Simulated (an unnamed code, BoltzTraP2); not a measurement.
# Carriers in WS2 (Tungstenite)

How do electrons and holes move in WS2 (Tungstenite)? Find the band edges, their curvature and the transport coefficients against doping.

Calculated with the unnamed code; DFT PBEsol+D4, scalar-relativistic, plane waves, PAW.

### Step 1. Starting point

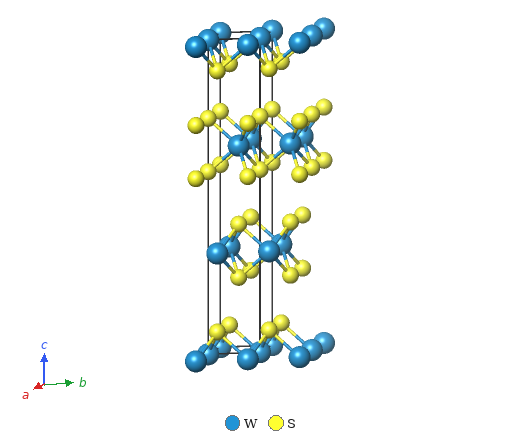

The cell as given, slightly off an axis (tungsten blue, sulfur yellow). 2×2×1 cells are drawn. This picture shows the conventional cell, with its axes. Bonds to atoms that aren't drawn are left out. Some periodic images of atoms are drawn too.

### Step 2. A first look on a coarse mesh

A cheap first run: it tells metal from semiconductor and sets the mesh and the occupations of what follows.

The input, input.yaml:

```yaml
crystal:
  lattice:
    - [1.579, 0.911636, 6.163333]
    - [-1.579, 0.911636, 6.163333]
    - [0.0, -1.823272, 6.163333]
  atoms:
    - { symbol: W, position: [1.0, 0.0, 0.0] }
    - { symbol: S, position: [0.7503, 0.7503, 0.7503] }
    - { symbol: S, position: [0.581, 0.581, 0.581] }
kpoints:
  mp_grid: { grid: [6, 6, 6] }
hamiltonian:
  xc: pbesol
  dispersion: d4
scf:
  occupations: { method: gaussian, width: 0.1 }
output:
  forces: true
  stress: true
  eigenvalues: true
```

Command:

```bash
$ dft run input.yaml --threads 2 --pin off --max-ram 5120MiB --backend cpu --events-out ev --progress --plain --runs-dir out
```

Numbers of over 12 decimals in the logs are rounded to 6 here.

The program printed:

```text
basis.fft_grid_basis auto: the FFT boxes are laid along the combinations [[1, 0, -1], [0, 1, -1], [0, 0, 1]] of the cell's own vectors, 3.158, 3.158 and 6.427 Å long. The dense box has 24×24×45 points. Along the cell's own vectors, as sized, it would have 45×45×45, 3.52 times as many. Of the 6 symmetry operations that the crystal satisfies within crystal.symmetry.tolerance (time reversal apart; of a slab, those that  [...]
Engine: dft, x86_64-unknown-linux-gnu
Pseudopotentials: kind: paw
Pseudopotential: W, paw, valence charge 14, recommended cutoff 420 eV (normal), W.paw
Pseudopotential: S, paw, valence charge 6, recommended cutoff 420 eV (normal), S.paw
Functional definition: PBEsol
  exchange = pbesol_x
  correlation = pbesol_c
Crystal: 3 atoms, lattice volume = 53.232 Å³
Basis set: ecut = 420 eV, 1011 PW (Γ), FFT grids on a1−a3, a2−a3, a3, exchange–correlation on 48×48×90 points (8 copies of the dense FFT grid, shifted against one another)
Bands: 17, of which v1, the nominal top of the filled ones, is band 13 counted from 1 (12 counted from 0)
Symmetry: 6 space group operations
Space group: R3m (ITA 160), of the structure as read, at distance tolerance 3.8e-5 Å
k-points: 32 of 216 (time reversal used)
Non-local potential: W, projectors of the file, l = 0: 3, l = 1: 2, l = 2: 2, l = 3: 1
Non-local potential: S, projectors of the file, l = 0: 2, l = 1: 2, l = 2: 2
PAW form: soft (Blöchl's): semilocal exchange-correlation on the pseudo side does not see the compensation charge
PAW frozen core: W, regenerated for the run's functional, and the local potential with it (the file was generated under x = pbe(κ = 0.804, μ = 0.219515), c = pbe(β = 0.066725))
PAW frozen core: S, regenerated for the run's functional, and the local potential with it (the file was generated under x = pbe(κ = 0.804, μ = 0.219515), c = pbe(β = 0.066725))
PAW one-centre angular grid: W, 590 points (default); XC on 64 Gauss nodes
PAW one-centre angular grid: S, 110 points (default); XC on 64 Gauss nodes
Initial density: superposition of atomic densities (neutral atoms: chi_scale 0, normalization atom), corrected by the library's trained network
Initial wavefunctions: pseudopotential atomic-orbital guess
Functional: x = pbesol(κ = 0.804, μ = 0.123457), c = pbesol(β = 0.046)
SCF iter   1: F=—  HF=-12029.840760 eV  |F-HF|=—  |Δ(HF+E_count)|=         —  Δρ=8.36e-3  dr2=5.90e-2  ethr=1.77e-3  ⟨swp⟩=5.7  Hψ=3038  notcnv=0
preconditioner: auto → none  [insulator: Δε(μ)=0.975 eV  Ē_g=8.789 eV  σ=0.100 eV  W_gap=1.00  n_scr=16 (ndim 8)  ℏωp=21.6 eV  f_vac=0.015  D(μ)=0.00/eV (n_scr^D=0)  ε∞_Penn≈7.0]
SCF iter   2: F=—  HF=-12029.859645 eV  |F-HF|=—  |Δ(HF+E_count)|=   1.89e-2  Δρ=9.39e-3  dr2=1.63e-1  ethr=2.27e-4  ⟨swp⟩=2.6  Hψ=1166  notcnv=0  recentre
SCF iter   3: F=—  HF=-12029.833639 eV  |F-HF|=—  |Δ(HF+E_count)|=   2.60e-2  Δρ=3.62e-3  dr2=5.93e-3  ethr=2.27e-4  ⟨swp⟩=2.0  Hψ=893  notcnv=0
SCF iter   4: F=—  HF=-12029.834628 eV  |F-HF|=—  |Δ(HF+E_count)|=   9.89e-4  Δρ=1.03e-3  dr2=1.89e-4  ethr=2.28e-5  ⟨swp⟩=2.0  Hψ=813  notcnv=0
SCF iter   5: F=—  HF=-12029.834875 eV  |F-HF|=—  |Δ(HF+E_count)|=   2.47e-4  Δρ=2.57e-4  dr2=4.15e-5  ethr=7.28e-7  ⟨swp⟩=2.0  Hψ=784  notcnv=0
SCF iter   6: F=—  HF=-12029.834870 eV  |F-HF|=—  |Δ(HF+E_count)|=   5.57e-6  Δρ=1.21e-4  dr2=1.25e-5  ethr=1.59e-7  ⟨swp⟩=2.0  Hψ=788  notcnv=0
SCF iter   7: F=—  HF=-12029.834870 eV  |F-HF|=—  |Δ(HF+E_count)|=   2.42e-7  Δρ=4.62e-5  dr2=1.53e-6  ethr=4.79e-8  ⟨swp⟩=2.0  Hψ=698  notcnv=0
SCF iter   8: F=-12029.834870 eV  HF=-12029.834870 eV  |F-HF|=2.25e-9  |Δ(HF+E_count)|=   2.68e-7  Δρ=8.87e-6  dr2=3.86e-8  ethr=3.85e-10  ⟨swp⟩=4.1  Hψ=2438  notcnv=0
SCF 1 converged in 8 iterations: F = -12029.834870 eV  dr2 = 3.86e-8
  greatest PAW one-centre occupation: 1.000 electrons in one spin orbital (limit 2), on the W atom at site 0 (counted from 0), in its partial waves of l = 0
SCF converged after 8 iterations
Free energy (F): -12029.834870 eV
Harris-Foulkes:  -12029.834870 eV  (|F-HF|=2.25e-9)
Internal energy: -12029.834870 eV  (E = F + TS)
E sigma→0 (E₀):  -12029.834870 eV
Fermi energy:    12.134023 eV
--- Per-component energies (eV) ---
  E_band       = -189.009116
  E_kinetic    = 666.627001
  E_local      = -1759.427806  (includes V_loc(G=0)·N_el)
  E_nonlocal   = 60.350055
  E_hartree    = 697.908351
  E_xc         = -458.678468
  E_vxc        = -414.970378  (∫ρ·V_xc dr)
  E_paw        = -9604.509579  (= ΣΔE_a)
  E_vpaw       = -137.404002  (= ΣTr[D̂ρ^β])
  E_aug_tail   = -0.000066  (compensation charges beyond the density's cutoff)
  E_ewald      = -1631.679540
  E_disp       = -0.770509  (pairwise vdW)
  E_core_change = 0.345691  (= ΣΔE_core)
  E_smearing   = -0.000000  (= −TS)
  E_closure    = -0.000000  (closes the sum)
  Σ components = -12029.834870   (vs F -12029.834870, Δ=0.00e0)
--- Forces (eV/Å), atoms counted from 1 ---
  atom   1  W      0.00000000    -0.00000000    -0.59826820
  atom   2  S      0.00000000     0.00000000     0.25026549
  atom   3  S      0.00000000    -0.00000000     0.34814014
  max |Σ_I F_I| component: 1.37e-4 eV/Å
--- Stress (GPa, compression-positive) ---
       -3.160811       0.000000       0.000000
        0.000000      -3.160811       0.000000
        0.000000       0.000000      -2.147098
  P = ⅓ Tr σ = -2.8229 GPa (-28.229 kbar)
--- Band table (eV; the first three rows and the last of 32) ---
  k-point 0: bands = [... 9 lower, 9.3571, 9.3571, 10.0910, 10.4190, 13.8318, 13.8318, 14.1961, 14.1961]
  k-point 1: bands = [... 9 lower, 8.5183, 8.7576, 10.0898, 10.4224, 13.1503, 13.8303, 14.0155, 14.5729]
  k-point 2: bands = [... 9 lower, 7.8282, 9.3253, 9.4554, 9.7152, 13.3183, 13.6693, 14.9409, 15.3379]
  k-point 31: bands = [... 9 lower, 8.0835, 9.3895, 9.3895, 11.6563, 13.9476, 13.9476, 14.0346, 14.0346]
```

Elapsed: 0.6 s, on 2 threads of AMD EPYC 9R45, shared host; peak memory 0.4 GiB; 1.1 s of CPU time.

This step gave:

```
free energy                         : -12029.8349 eV
pressure                            : -2.823 GPa
energy per atom                     : -4009.9450 eV
volume per atom                     : 17.74 Å³
VBM k                               : -0.5, -0.5, -0.5
CBM k                               : 0, 0.1667, -0.1667
gap on the ground-state mesh        : 0.9735 eV
direct gap on the ground-state mesh : 1.884 eV
```

Force by atom:

```csv
atom,x (eV/Å),y (eV/Å),z (eV/Å),size
W1,0.000,0.000,-0.598,0.598
S2,0.000,0.000,0.250,0.250
S3,0.000,0.000,0.348,0.348
```

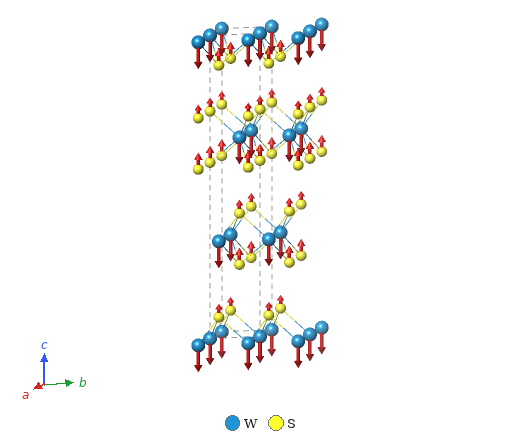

Force as arrows, the longest 0.598 eV/Å. Bonds to atoms that aren't drawn are left out. 2×2×1 conventional cells are drawn. Some periodic images of atoms are drawn too.

The cell starts stretched (-2.8 GPa), and the mesh shows a gap of 0.97 eV.

### Step 3. Relaxing the structure

Gaps and masses hang on the geometry, which is therefore relaxed at this level first.

input.yaml, the sections that differ from step 2:

```yaml
kpoints:
  mp_grid: { grid: [12, 12, 12] }
scf:
  occupations: { method: gaussian, width: 0.02 }
output:
  forces: true
  stress: true
  eigenvalues: true
  write_density: true
  write_potential: true
  elf: true
  volumetric_format: npy
relax:
  adjacent_minimum: "off"
  f_tol: 0.005
  max_steps: 80
  cell: { stress_tol: 0.05 }
# crystal, hamiltonian: as in step 2
```

The program printed:

```text
[...]
Crystal: 3 atoms, lattice volume = 53.232 Å³
Basis set: ecut = 420 eV, 1011 PW (Γ), FFT grids on a1−a2, a2, −a2+a3, exchange–correlation on 48×90×48 points (8 copies of the dense FFT grid, shifted against one another)
Bands: 17, of which v1, the nominal top of the filled ones, is band 13 counted from 1 (12 counted from 0)
Symmetry: 6 space group operations
[...]
k-points: 189 of 1728 (time reversal used)
[...]
SCF iter   1: F=—  HF=-12029.842309 eV  |F-HF|=—  |Δ(HF+E_count)|=         —  Δρ=8.31e-3  dr2=5.82e-2  ethr=1.77e-3  ⟨swp⟩=6.0  Hψ=19140  notcnv=0
[...]
SCF iter   8: F=-12029.836611 eV  HF=-12029.836611 eV  |F-HF|=6.80e-9  |Δ(HF+E_count)|=   2.51e-7  Δρ=8.89e-6  dr2=4.27e-8  ethr=3.85e-10  ⟨swp⟩=8.1  Hψ=23394  notcnv=0
SCF 1 converged in 8 iterations: F = -12029.836611 eV  dr2 = 4.27e-8
[...]
relax step   1: F+E_penalty+E_count = -12029.83661062 eV  Δ(F+E_penalty+E_count) = +0.000e0 eV  max|allowed force component| = 6.000e-1 eV/Å  Δτ_max = 0.0000 Å  P = -2.825 GPa  Ω = 53.232 Å³  (8 SCF iters, dr2 threshold 1.00e-7 eV, accepted)
Crystal: 3 atoms, lattice volume = 48.833 Å³
Basis set: ecut = 420 eV, 967 PW (Γ), FFT grids on a1−a2, a2, −a2+a3, exchange–correlation on 48×90×48 points (8 copies of the dense FFT grid, shifted against one another)
[...]
iter 1 solved again at ethr=2.69e-4 eV; its pass at ethr=3.10e-3 eV (dr2=6.98e-2 eV) is discarded
[...]
SCF iter   6: F=-12029.829648 eV  HF=-12029.829648 eV  |F-HF|=1.01e-8  |Δ(HF+E_count)|=   9.41e-8  Δρ=8.41e-6  dr2=3.22e-8  ethr=1.15e-9  ⟨swp⟩=11.0  Hψ=26017  notcnv=0
SCF 2 converged in 6 iterations: F = -12029.829648 eV  dr2 = 3.22e-8
relax step   2: F+E_penalty+E_count = -12029.82964758 eV  Δ(F+E_penalty+E_count) = +6.963e-3 eV  max|allowed force component| = 3.349e-1 eV/Å  Δτ_max = 0.0991 Å  P = +2.777 GPa  Ω = 48.833 Å³  energy of the carried Pulay correction = +7.341e-4 eV  (6 SCF iters, dr2 threshold 3.00e-7 eV, rejected (line search))
Crystal: 3 atoms, lattice volume = 51.420 Å³
Basis set: ecut = 420 eV, 999 PW (Γ), FFT grids on a1−a2, a2, −a2+a3, exchange–correlation on 48×90×48 points (8 copies of the dense FFT grid, shifted against one another)
[...]
SCF iter   9: F=-12029.858794 eV  HF=-12029.858794 eV  |F-HF|=2.18e-11  |Δ(HF+E_count)|=  2.33e-10  Δρ=2.03e-7  dr2=1.56e-11  ethr=1.00e-12  ⟨swp⟩=5.8  Hψ=18152  notcnv=0
SCF 3 converged in 9 iterations: F = -12029.858794 eV  dr2 = 1.56e-11
relax step   3: F+E_penalty+E_count = -12029.85879443 eV  Δ(F+E_penalty+E_count) = -2.218e-2 eV  max|allowed force component| = 1.110e-1 eV/Å  Δτ_max = 0.0397 Å  P = -0.643 GPa  Ω = 51.420 Å³  energy of the carried Pulay correction = +2.949e-4 eV  (9 SCF iters, accepted)
[...]
relax step   4: F+E_penalty+E_count = -12029.86106668 eV  Δ(F+E_penalty+E_count) = -2.272e-3 eV  max|allowed force component| = 3.105e-2 eV/Å  Δτ_max = 0.0246 Å  P = +0.074 GPa  Ω = 50.538 Å³  energy of the carried Pulay correction = +4.421e-4 eV  (6 SCF iters, dr2 threshold 3.00e-7 eV, accepted)
[...]
relax step   5: F+E_penalty+E_count = -12029.86110847 eV  Δ(F+E_penalty+E_count) = -4.179e-5 eV  max|allowed force component| = 2.784e-2 eV/Å  Δτ_max = 0.0050 Å  P = +0.167 GPa  Ω = 50.659 Å³  energy of the carried Pulay correction = +4.217e-4 eV  (6 SCF iters, accepted)
[...]
relax step   6: F+E_penalty+E_count = -12029.86114464 eV  Δ(F+E_penalty+E_count) = -3.617e-5 eV  max|allowed force component| = 5.180e-4 eV/Å  Δτ_max = 0.0014 Å  P = -0.004 GPa  Ω = 50.664 Å³  energy of the carried Pulay correction = +4.209e-4 eV  (6 SCF iters, dr2 threshold 1.43e-7 eV, accepted)
[...]
SCF iter   6: F=-12029.860753 eV  HF=-12029.860753 eV  |F-HF|=3.64e-12  |Δ(HF+E_count)|=  3.64e-12  Δρ=5.20e-8  dr2=1.94e-12  ethr=1.00e-12  ⟨swp⟩=5.0  Hψ=15056  notcnv=0
SCF 7 converged in 6 iterations: F = -12029.860753 eV  dr2 = 1.94e-12
relax step   7: F+E_penalty+E_count = -12029.86075319 eV  Δ(F+E_penalty+E_count) = +3.915e-4 eV  max|allowed force component| = 3.829e-4 eV/Å  Δτ_max = 0.0000 Å  P = -0.006 GPa  Ω = 50.664 Å³  stress off target by 1.35e-2 GPa  SCF on the basis re-selected at this cell (its energy is not comparable with the rows above)  (6 SCF iters)
basis re-selected at this cell: Δ(F+E_penalty+E_count) = +3.915e-4 eV, ΔP = -0.002 GPa vs the last step (what re-selecting the basis moved, of the pressure what is left beyond the Pulay correction that the steps carried, after the strain that the cell walked since its last selection, with what the two solves' SCF thresholds leave and, on support functions, any second-order correction that the steps lacked; it is no m [...]
SCF converged after 6 iterations
Free energy (F): -12029.860753 eV
[...]
Internal energy: -12029.860753 eV  (E = F + TS)
E sigma→0 (E₀):  -12029.860753 eV
Fermi energy:    13.014986 eV
[...]
--- Forces (eV/Å), atoms counted from 1 ---
  atom   1  W      0.00000000     0.00000000     0.00009046
  atom   2  S     -0.00000000     0.00000000    -0.00038295
  atom   3  S      0.00000000     0.00000000     0.00029245
  max |Σ_I F_I| component: 4.23e-8 eV/Å
--- Stress (GPa, compression-positive) ---
       -0.002177       0.000000       0.000000
        0.000000      -0.002177      -0.000000
        0.000000      -0.000000      -0.013533
  P = ⅓ Tr σ = -0.0060 GPa (-0.060 kbar)
--- Band table (eV; the first three rows and the last of 189) ---
  k-point 0: bands = [... 9 lower, 10.2243, 10.2243, 11.0784, 11.2367, 14.7283, 14.7283, 15.0982, 15.0982]
  k-point 1: bands = [... 9 lower, 9.7835, 10.0263, 11.0492, 11.3994, 14.6392, 14.7624, 14.9084, 15.0350]
  k-point 2: bands = [... 9 lower, 9.4366, 9.5711, 10.9694, 11.2484, 14.0186, 14.7619, 14.9518, 15.4409]
  k-point 188: bands = [... 9 lower, 8.9444, 10.2792, 10.2792, 12.6092, 14.8289, 14.8289, 14.9266, 14.9266]
--- Relaxed structure (6 steps of the walk, 5 accepted, 1 SCFs on fresh bases) ---
  F+E_penalty+E_count = -12029.86075319 eV   max|allowed force component| = 3.829e-4 eV/Å   (the final SCF, on the basis selected at the relaxed cell)
  cell:  # Å, volume = 50.6642 Å³
    - [1.565499, 0.903841, 5.967671]
    - [-1.565499, 0.903841, 5.967671]
    - [0, -1.807682, 5.967671]
  atoms:
    - { symbol: W, position: [0.999349, -0.000651425, -0.000651425] }
    - { symbol: S, position: [0.753583, 0.753583, 0.753583] }
    - { symbol: S, position: [0.578368, 0.578368, 0.578368] }
```

It took 20 s on 2 threads; peak memory 0.57 GiB; 39 s of CPU time.

The steps of the relaxation:

```csv
step,energy less that of the first step (eV),largest force component (eV/Å),pressure (GPa),volume (Å³)
1,0.0000,0.6000,-2.83,53.23
2,0.0070,0.3349,2.78,48.83
3,-0.0222,0.1110,-0.64,51.42
4,-0.0245,0.0311,0.07,50.54
5,-0.0245,0.0278,0.17,50.66
6,-0.0245,0.0005,0.00,50.66
7*,-0.0241,0.0004,-0.01,50.66
```

Relaxation steps marked * repeat the geometry before them on a plane-wave basis chosen anew for their cell, so energy and pressure can jump there. Relaxation step 2 was tried and not accepted.

Forces are held to the 6 operations that the run works with; a distortion that breaks them can't arise in this run.

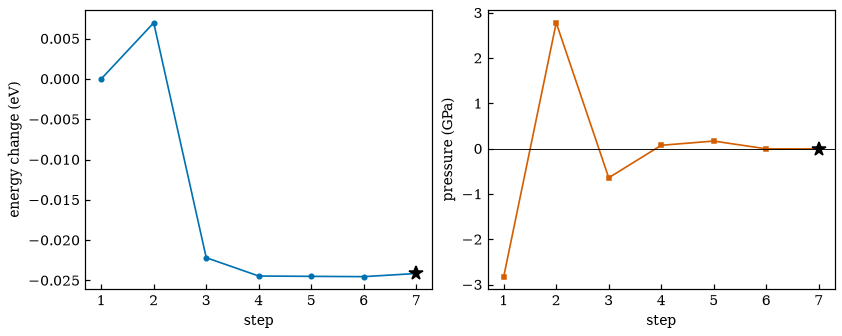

Energy and pressure along the relaxation. Stars mark steps on a basis chosen anew.

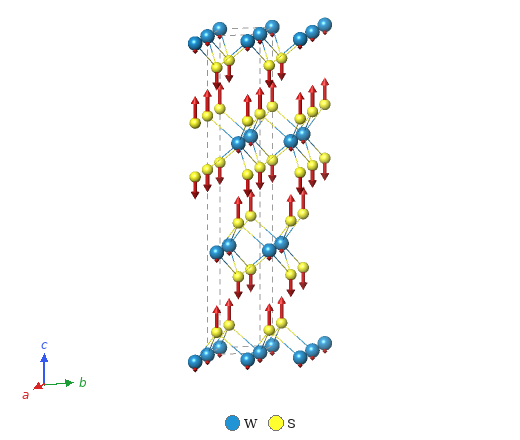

Displacements in the relaxation, exaggerated, measured against the changing cell; the longest in the cell stands for 0.06 Å. Bonds to atoms that aren't drawn are left out. 2×2×1 conventional cells are drawn. Some periodic images of atoms are drawn too.

```csv
"conventional cell, symmetrised",before,after,change
a (Å),3.158,3.131,-0.9 %
b (Å),3.158,3.131,-0.9 %
c (Å),18.490,17.903,-3.2 %
volume (Å³/atom),17.74,16.89,-4.8 %
```

The atoms that moved most (Å, as changes of fractional coordinates times the final cell):

```csv
atom,dx,dy,dz,length
S2,0.000,0.000,0.059,0.059
S3,0.000,0.000,-0.047,0.047
W1,0.000,0.000,-0.012,0.012
```

Final coordinates:

```xyz
3
Lattice="1.5655 0.9038 5.9677 -1.5655 0.9038 5.9677 0.0000 -1.8077 5.9677" Properties=species:S:1:pos:R:3 pbc="T T T"
W     1.5655    0.9038    5.9560
S     0.0000    0.0000   13.4914
S     0.0000    0.0000   10.3545
```

Numbers from this step:

```yaml
free_energy: -12029.8608 eV
pressure: -0.005962 GPa
energy_per_atom: -4009.9536 eV
volume_per_atom: 16.89 Å³
gap_on_the_ground_state_mesh: 0.8125 eV
direct_gap_on_the_ground_state_mesh: 1.990 eV
```

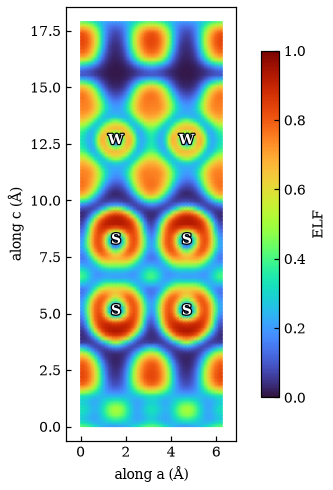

ELF in the ac plane of the conventional cell at fractional y = 0.000, with atoms of W and S within 0.2 Å of it. It is the smooth field of the valence electrons, not physical close to the nuclei. The map starts off the cell's origin, so that atoms lie inside it.

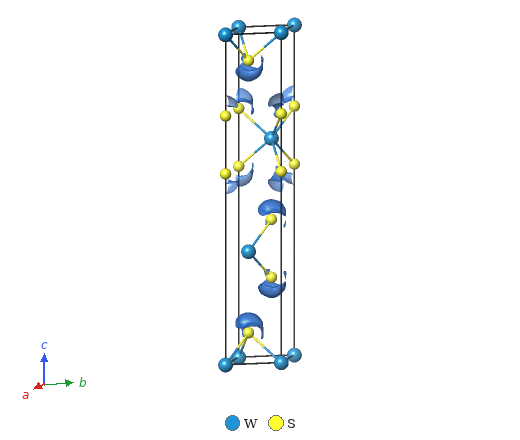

Surface of ELF = 0.85. Bonds to atoms that aren't drawn are left out.

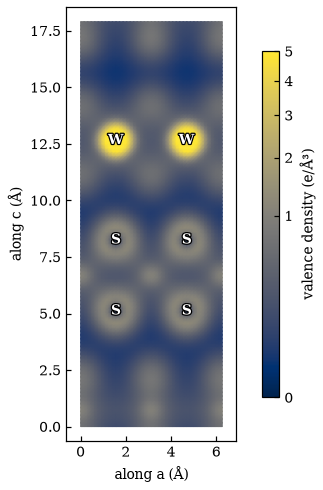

Valence density in the ac plane of the conventional cell at fractional y = 0.000, with atoms of W and S within 0.2 Å of it. It is the smooth field of the valence electrons, not physical close to the nuclei. The map starts off the cell's origin, so that atoms lie inside it. The colour scale is stretched toward low values.

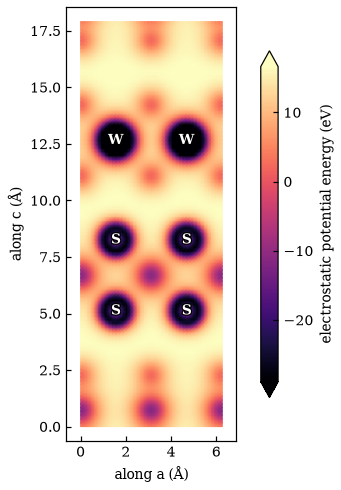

Electrostatic potential energy in the ac plane of the conventional cell at fractional y = 0.000, with atoms of W and S within 0.2 Å of it. With pseudopotentials it is smooth inside the atoms' cores, unlike the true potential. The map starts off the cell's origin, so that atoms lie inside it.

### Step 4. Tight relaxation

The runs that follow take small differences, which need a base closer to rest than an ordinary relaxation gives.

The input, input.yaml:

```yaml
crystal:
  lattice:
    - [1.5654989469, 0.9038412384, 5.967671263]
    - [-1.5654989469, 0.9038412384, 5.967671263]
    - [0.0, -1.8076824768, 5.967671263]
  atoms:
    - { symbol: W, position: [0.9993485747, -0.0006514253, -0.0006514253] }
    - { symbol: S, position: [0.7535829541, 0.7535829541, 0.7535829541] }
    - { symbol: S, position: [0.5783684712, 0.5783684712, 0.5783684712] }
kpoints:
  mp_grid: { grid: [12, 12, 12] }
hamiltonian:
  xc: pbesol
  dispersion: d4
scf:
  occupations: { method: fixed }
output:
  forces: true
  stress: true
  eigenvalues: true
relax:
  adjacent_minimum: "off"
  f_tol: 0.001
  max_steps: 60
  cell: { stress_tol: 0.01 }
```

The program printed:

```text
[...]
Crystal: 3 atoms, lattice volume = 50.664 Å³
Basis set: ecut = 420 eV, 997 PW (Γ), FFT grids on a1−a3, a2−a3, a3, exchange–correlation on 48×48×90 points (8 copies of the dense FFT grid, shifted against one another)
Bands: 17, of which v1, the nominal top of the filled ones, is band 13 counted from 1 (12 counted from 0)
Symmetry: 6 space group operations
[...]
--- Relaxed structure (2 steps of the walk, 2 accepted, 1 SCFs on fresh bases) ---
[...]
cell:  # Å, volume = 50.6535 Å³
    - [1.565499, 0.903842, 5.966407]
    - [-1.565499, 0.903842, 5.966407]
    - [0, -1.807683, 5.966407]
  atoms:
    - { symbol: W, position: [0.999349, -0.000651283, -0.000651283] }
    - { symbol: S, position: [0.753600, 0.753600, 0.753600] }
    - { symbol: S, position: [0.578351, 0.578351, 0.578351] }
[key lines of the parts left out:]
SCF converged after 7 iterations
Free energy (F): -12029.860753 eV
Fermi energy:    12.614088 eV
P = ⅓ Tr σ = 0.0008 GPa (0.008 kbar)
```

It took 7.4 s on 2 threads; peak memory 0.55 GiB; 15 s of CPU time.

Little changed from the start: no atom moved by 0.005 Å and no cell edge by 0.1 %.

Numbers from this step:

```yaml
pressure: 8.24e-4 GPa
volume_per_atom: 16.88 Å³
gap_on_the_ground_state_mesh: 0.8114 eV
```

(Part 1 of 3 ends here.)

[Launcher and loader lines and one remark on files are left out of these logs.]

[Logs are printed without paths, hosts, clocks, repeated set-up lines and the standing remarks that a program may print on its own settings, such as how far it seeks lower states.]

[Hosts, paths, dates, database ids (printed as entryN), source tags and the programs' standing remarks are cut or masked in the printed files.]
